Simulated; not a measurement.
# C4H10BN: single points with varied inputs, part 2 of 2

Gaussian basis; the settings change from run to run.

## (7) B2PLYP/ANO-RCC-VTZP

This run has density fitting with def2-universal-jkfit, a point charge of 1.00 e beside it, high accuracy.

in.yaml reads:

```yaml
crystal:
  periodic: [false, false, false]
  atoms:
    - {symbol: B, position_ang: [-0.497766, -1.235258, -1.461923]}
    - {symbol: N, position_ang: [0.307044, -0.515085, -0.593756]}
    - {symbol: C, position_ang: [1.208726, -1.133022, 0.356942]}
    - {symbol: C, position_ang: [0.314553, 0.931405, -0.555680]}
    - {symbol: C, position_ang: [-0.445314, 1.539237, 0.585768]}
    - {symbol: C, position_ang: [-1.279810, 0.897474, 1.388271]}
    - {symbol: H, position_ang: [-0.467799, -2.431818, -1.425236]}
    - {symbol: H, position_ang: [-1.198609, -0.638352, -2.227901]}
    - {symbol: H, position_ang: [1.110542, -2.215578, 0.300541]}
    - {symbol: H, position_ang: [2.247196, -0.862229, 0.135058]}
    - {symbol: H, position_ang: [0.988892, -0.809681, 1.378315]}
    - {symbol: H, position_ang: [1.353077, 1.287873, -0.519018]}
    - {symbol: H, position_ang: [-0.103998, 1.305812, -1.494914]}
    - {symbol: H, position_ang: [-0.284259, 2.606545, 0.722015]}
    - {symbol: H, position_ang: [-1.807184, 1.415214, 2.180081]}
    - {symbol: H, position_ang: [-1.468292, -0.165037, 1.275937]}
basis:
  gaussian: {orbitals: ANO-RCC-VTZP, fitting: {mean_field: def2-universal-jkfit}, point_charges: [{charge: 1.00, position_ang: [7.107, -0.422, -0.102]}]}
hamiltonian: {xc: {name: B2PLYP}}
accuracy: high
output: {forces: true}
```

Launch:

```bash
$ dft run in.yaml --threads 4 --pin off --events-out ev --progress --plain --max-ram 11315MiB
```

The log of the run, cut to the lines that bear on the results:

```text
Functional definition: B2PLYP
  name "B2PLYP"
  cite "Grimme, J. Chem. Phys. 124, 034108 (2006) doi:10.1063/1.2148954"
  cite "Becke, Phys. Rev. A 38, 3098 (1988) doi:10.1103/PhysRevA.38.3098"
  cite "Lee, Yang & Parr, Phys. Rev. B 37, 785 (1988) doi:10.1103/PhysRevB.37.785"
[...]
632 factors; integrals over basis functions are off by at most 9.2e-1 eV
[...]
mean field -6467.75957017 eV, -237.6857801988 hartree, gradient 5.7e-8 eV, S^2 0.000000; 0 other end points of the search recorded, 0 dependent functions left out
6 core orbitals not correlated: weight in the atoms' cores, before any rotation towards them, 1.000 or more for the frozen orbitals, at most 0.000 for the correlated occupied ones
reference -6467.75960635 eV, -237.6857815284 hartree; 17, 17 occupied and 297, 297 virtual orbitals, 632 factors
second order -32.96507274 eV of doubles, -0.00000000 eV of singles
[...]
Atom 6 at    -0.467799    -2.431818    -1.425236 Å, force     0.010389     0.178315    -0.006598 eV/Å
Atom 7 at    -1.198609    -0.638352    -2.227901 Å, force     0.126116    -0.107258     0.133393 eV/Å
Atom 8 at     1.110542    -2.215578     0.300541 Å, force     0.020289     0.111487     0.020253 eV/Å
Atom 9 at     2.247196    -0.862229     0.135058 Å, force    -0.003810     0.013187    -0.010897 eV/Å
Atom 10 at     0.988892    -0.809681     1.378315 Å, force     0.049583    -0.045175    -0.112188 eV/Å
Atom 11 at     1.353077     1.287873    -0.519018 Å, force    -0.064838    -0.023651    -0.002868 eV/Å
Atom 12 at    -0.103998     1.305812    -1.494914 Å, force     0.058846    -0.056401     0.110181 eV/Å
Atom 13 at    -0.284259     2.606545     0.722015 Å, force    -0.036761    -0.126068    -0.021837 eV/Å
Atom 14 at    -1.807184     1.415214     2.180081 Å, force     0.059368    -0.071971    -0.115550 eV/Å
Atom 15 at    -1.468292    -0.165037     1.275937 Å, force     0.000345     0.149211     0.026678 eV/Å
Dipole moment:     0.048614     0.219087     0.214114 e Å
```

Run time: 77 s. Hardware: 4 threads of Arm Neoverse V1, shared host; peak memory 1.1 GiB.

Largest force 0.485 eV/Å, dipole 1.49 D.

## (8) PBEsol/cc-pVTZ-DK

Options: multiplicity 3, density fitting with def2-universal-jkfit, D3(BJ) with three-body dispersion.

in.yaml: that of step 7 with these lines changed.

```diff
@@ -20,5 +20,5 @@
 basis:
-  gaussian: {orbitals: ANO-RCC-VTZP, fitting: {mean_field: def2-universal-jkfit}, point_charges: [{charge: 1.00, position_ang: [7.107, -0.422, -0.102]}]}
-hamiltonian: {xc: {name: B2PLYP}}
-accuracy: high
+  gaussian: {orbitals: cc-pVTZ-DK, fitting: {mean_field: def2-universal-jkfit}}
+magnetization: {spin_polarized: true, initial_magnetization: 2}
+hamiltonian: {xc: {name: PBEsol}, dispersion: d3bjatm}
 output: {forces: true}
```

Launched as before.

The log of the run, cut to the lines that bear on the results:

```text
Functional definition: PBEsol
  name "PBEsol"
  cite "Perdew et al., Phys. Rev. Lett. 100, 136406 (2008) doi:10.1103/PhysRevLett.100.136406"
  cite "Perdew, Burke & Ernzerhof, Phys. Rev. Lett. 77, 3865 (1996) doi:10.1103/PhysRevLett.77.3865"
  parent pbesol
[...]
632 factors; integrals over basis functions are off by at most 9.7e-1 eV
[...]
mean field -6440.17676109 eV, -236.6721306614 hartree, gradient 2.6e-5 eV, S^2 2.005721; 4 other end points of the search recorded, 0 dependent functions left out
[...]
reference -6440.17680728 eV, -236.6721323590 hartree; 24, 22 occupied and 296, 298 virtual orbitals, 632 factors
Total energy: -6440.31528596 eV, -236.6772213566 hartree
Relativity: scalar
Atom 0 at    -0.497766    -1.235258    -1.461923 Å, force    -0.112237    -0.090592    -0.102442 eV/Å
[...]
Atom 6 at    -0.467799    -2.431818    -1.425236 Å, force     0.036932    -0.205985     0.028435 eV/Å
Atom 7 at    -1.198609    -0.638352    -2.227901 Å, force    -0.114958     0.124792    -0.111152 eV/Å
Atom 8 at     1.110542    -2.215578     0.300541 Å, force    -0.047663    -0.321322    -0.030657 eV/Å
Atom 9 at     2.247196    -0.862229     0.135058 Å, force     0.310780     0.130697    -0.030754 eV/Å
Atom 10 at     0.988892    -0.809681     1.378315 Å, force    -0.140466     0.184303     0.410895 eV/Å
Atom 11 at     1.353077     1.287873    -0.519018 Å, force     0.431261     0.181904    -0.155372 eV/Å
Atom 12 at    -0.103998     1.305812    -1.494914 Å, force    -0.177328     0.083438    -0.690959 eV/Å
Atom 13 at    -0.284259     2.606545     0.722015 Å, force     0.098979     0.251427    -0.134856 eV/Å
Atom 14 at    -1.807184     1.415214     2.180081 Å, force    -0.169722    -0.030035     0.262037 eV/Å
Atom 15 at    -1.468292    -0.165037     1.275937 Å, force    -0.194576    -0.271395     0.025081 eV/Å
Dipole moment:     0.294180     0.220181     0.217501 e Å
```

Run time: 25 s. Hardware: 4 threads of Arm Neoverse V1, shared host; peak memory 0.82 GiB.

Largest force 9.832 eV/Å, dipole 2.05 D, ⟨S²⟩ 2.006.

## (9) B3LYP5/cc-pVDZ

in.yaml: that of step 8 with these lines changed.

```diff
@@ -20,5 +20,4 @@
 basis:
-  gaussian: {orbitals: cc-pVTZ-DK, fitting: {mean_field: def2-universal-jkfit}}
-magnetization: {spin_polarized: true, initial_magnetization: 2}
-hamiltonian: {xc: {name: PBEsol}, dispersion: d3bjatm}
+  gaussian: {orbitals: cc-pVDZ}
+hamiltonian: {xc: {name: B3LYP5}}
 output: {forces: true}
```

Launched as before.

The log of the run, cut to the lines that bear on the results:

```text
Functional definition: B3LYP5
  name "B3LYP5"
  cite "Stephens, Devlin, Chabalowski & Frisch, J. Phys. Chem. 98, 11623 (1994) doi:10.1021/j100096a001"
  cite "Becke, Phys. Rev. A 38, 3098 (1988) doi:10.1103/PhysRevA.38.3098"
  cite "Lee, Yang & Parr, Phys. Rev. B 37, 785 (1988) doi:10.1103/PhysRevB.37.785"
  cite "Vosko, Wilk & Nusair, Can. J. Phys. 58, 1200 (1980) doi:10.1139/p80-159"
[...]
1221 factors; integrals over basis functions are off by at most 1.1e-3 eV
[...]
mean field -6473.22921511 eV, -237.8867859431 hartree, gradient 2.9e-5 eV, S^2 0.000000; 0 other end points of the search recorded, 0 dependent functions left out
[...]
reference -6473.22947611 eV, -237.8867955343 hartree; 23, 23 occupied and 111, 111 virtual orbitals, 1221 factors
Total energy: -6473.22947611 eV, -237.8867955343 hartree
[...]
Atom 6 at    -0.467799    -2.431818    -1.425236 Å, force    -0.006365    -0.219266    -0.008501 eV/Å
Atom 7 at    -1.198609    -0.638352    -2.227901 Å, force    -0.129923     0.090277    -0.147047 eV/Å
Atom 8 at     1.110542    -2.215578     0.300541 Å, force    -0.004506    -0.321982     0.005987 eV/Å
Atom 9 at     2.247196    -0.862229     0.135058 Å, force     0.324341     0.070978    -0.041460 eV/Å
Atom 10 at     0.988892    -0.809681     1.378315 Å, force    -0.028419     0.074303     0.297824 eV/Å
Atom 11 at     1.353077     1.287873    -0.519018 Å, force     0.282559     0.116485    -0.006541 eV/Å
Atom 12 at    -0.103998     1.305812    -1.494914 Å, force    -0.092805     0.113881    -0.255219 eV/Å
Atom 13 at    -0.284259     2.606545     0.722015 Å, force     0.056958     0.329391     0.035434 eV/Å
Atom 14 at    -1.807184     1.415214     2.180081 Å, force    -0.174255     0.162050     0.257182 eV/Å
Atom 15 at    -1.468292    -0.165037     1.275937 Å, force    -0.073910    -0.299291    -0.012622 eV/Å
Dipole moment:     0.264028     0.228539     0.231244 e Å
```

It took 3.4 s on 4 threads of Arm Neoverse V1, shared host; peak memory 0.3 GiB.

Largest force 0.401 eV/Å, dipole 2.01 D.

## (10) HF/x2c-TZVPPall

Set apart from the defaults: atoms shaken by 0.08 Å, density fitting with def2-universal-jkfit, the search for lower states set to light.

in.yaml reads:

```yaml
crystal:
  periodic: [false, false, false]
  atoms:
    - {symbol: B, position_ang: [-0.559908, -1.209420, -1.584332]}
    - {symbol: N, position_ang: [0.419377, -0.530364, -0.669793]}
    - {symbol: C, position_ang: [1.056793, -1.159057, 0.441471]}
    - {symbol: C, position_ang: [0.254134, 0.846170, -0.553367]}
    - {symbol: C, position_ang: [-0.404867, 1.524816, 0.597256]}
    - {symbol: C, position_ang: [-1.313678, 1.002006, 1.388801]}
    - {symbol: H, position_ang: [-0.502775, -2.379189, -1.585729]}
    - {symbol: H, position_ang: [-1.213217, -0.697931, -2.216809]}
    - {symbol: H, position_ang: [1.214066, -2.138278, 0.315240]}
    - {symbol: H, position_ang: [2.359143, -0.832160, 0.131382]}
    - {symbol: H, position_ang: [0.965802, -0.959709, 1.413335]}
    - {symbol: H, position_ang: [1.287869, 1.272953, -0.582698]}
    - {symbol: H, position_ang: [-0.083894, 1.329903, -1.348423]}
    - {symbol: H, position_ang: [-0.248574, 2.490007, 0.556556]}
    - {symbol: H, position_ang: [-1.769066, 1.442053, 2.010460]}
    - {symbol: H, position_ang: [-1.552208, -0.143294, 1.401901]}
basis:
  gaussian: {orbitals: x2c-TZVPPall, fitting: {mean_field: def2-universal-jkfit}}
hamiltonian: {xc: {name: HF}}
scf: {lower_state_search: light}
output: {forces: true}
```

Launched as before.

The log of the run, cut to the lines that bear on the results:

```text
Functional definition: HF
  name "HF"
  cite "Fock, Z. Phys. 61, 126 (1930) doi:10.1007/BF01340294"
  parent pbe
[...]
632 factors; integrals over basis functions are off by at most 1.1e0 eV
[...]
mean field -6434.19412556 eV, -236.4522728609 hartree, gradient 4.6e-5 eV, S^2 0.000000; 0 other end points of the search recorded, 0 dependent functions left out
[...]
reference -6434.19412556 eV, -236.4522728609 hartree; 23, 23 occupied and 303, 303 virtual orbitals, 632 factors
Total energy: -6434.19412556 eV, -236.4522728609 hartree
Relativity: scalar
Atom 0 at    -0.559908    -1.209420    -1.584332 Å, force     5.655908    -1.887953     5.159423 eV/Å
Atom 1 at     0.419377    -0.530364    -0.669793 Å, force    -5.498202    -2.313413    -1.061510 eV/Å
Atom 2 at     1.056793    -1.159057     0.441471 Å, force     6.979218     2.473542    -5.726237 eV/Å
[...]
Atom 6 at    -0.502775    -2.379189    -1.585729 Å, force    -0.118733    -0.570578    -0.004299 eV/Å
Atom 7 at    -1.213217    -0.697931    -2.216809 Å, force    -3.009424     2.932758    -3.051278 eV/Å
Atom 8 at     1.214066    -2.138278     0.315240 Å, force    -0.478856    -3.695551    -0.625925 eV/Å
Atom 9 at     2.359143    -0.832160     0.131382 Å, force    -3.450706    -0.739410     1.805966 eV/Å
Atom 10 at     0.965802    -0.959709     1.413335 Å, force    -1.379308     1.676773     3.282096 eV/Å
Atom 11 at     1.287869     1.272953    -0.582698 Å, force    -0.308798    -0.152761     0.477547 eV/Å
Atom 12 at    -0.083894     1.329903    -1.348423 Å, force    -2.168395     1.053167    -3.895011 eV/Å
Atom 13 at    -0.248574     2.490007     0.556556 Å, force     0.791271     4.810263     0.356652 eV/Å
Atom 14 at    -1.769066     1.442053     2.010460 Å, force    -6.151837     6.491842     8.475383 eV/Å
Atom 15 at    -1.552208    -0.143294     1.401901 Å, force     0.692560     2.537156    -0.368578 eV/Å
Dipole moment:    -0.086411     0.130307     0.081518 e Å
```

It took 3.9 s on 4 threads of Arm Neoverse V1, shared host; peak memory 0.57 GiB.

Largest force 13.072 eV/Å, dipole 0.85 D.

## (11) The runs in one table

```tsv
level	charge	multiplicity	geometry	functions	energy (eV)	time
B2GP-PLYP/pcseg-2	0	1	scaled	320	-6469.025	20 s
wB97/def2-TZVPP	-1	2	relaxed	326	-6476.247	24 s
PBE0-DH/6-31++G**	0	1	relaxed	174	-6469.480	4.2 s
r2SCAN/def2-SVP	0	1	relaxed	134	-6470.781	3.7 s
B3LYP/pcseg-2	0	1	relaxed	320	-6480.278	9.6 s
B2PLYP/ANO-RCC-VTZP	0	1	relaxed, point charge	320	-6476.660	77 s
PBEsol/cc-pVTZ-DK	0	3	relaxed	320	-6440.315	25 s
B3LYP5/cc-pVDZ	0	1	relaxed	134	-6473.229	3.4 s
HF/x2c-TZVPPall	0	1	shaken	326	-6434.194	3.9 s
```

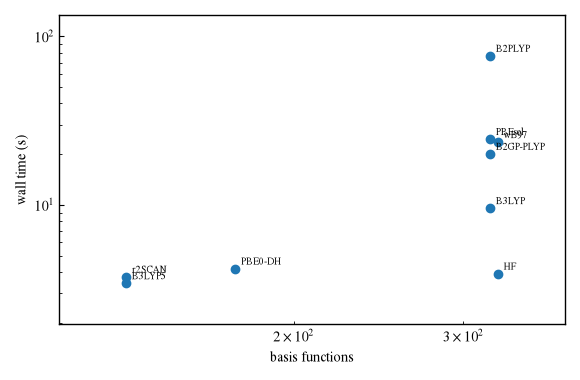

Wall time against the number of basis functions (shared host).

## (12) Summary of results

The summary covers parts 1 to 2.

| quantity | value |
| --- | --- |
| runs | 9 |
| quickest | B3LYP5/cc-pVDZ, 3.4 s |
| slowest | B2PLYP/ANO-RCC-VTZP, 77 s |
| spread of total energies, same state and geometry | 10.8 eV |
| dipole, same state and geometry | 1.92 to 2.08 D |

Run time spans a factor of 22, from B3LYP5/cc-pVDZ to B2PLYP/ANO-RCC-VTZP. The jobs differ in tasks and options as well as level. The totals spread over 11 eV; they can't be compared across methods or bases. At the PBE0-D4/def2-TZVP geometry and in the same state, the sound runs without point charges leave forces up to 0.47 eV/Å (r2SCAN/def2-SVP), against 13.1 eV/Å where the atoms were moved. At that geometry and state the dipole changes by 8 % between the lowest and highest value.
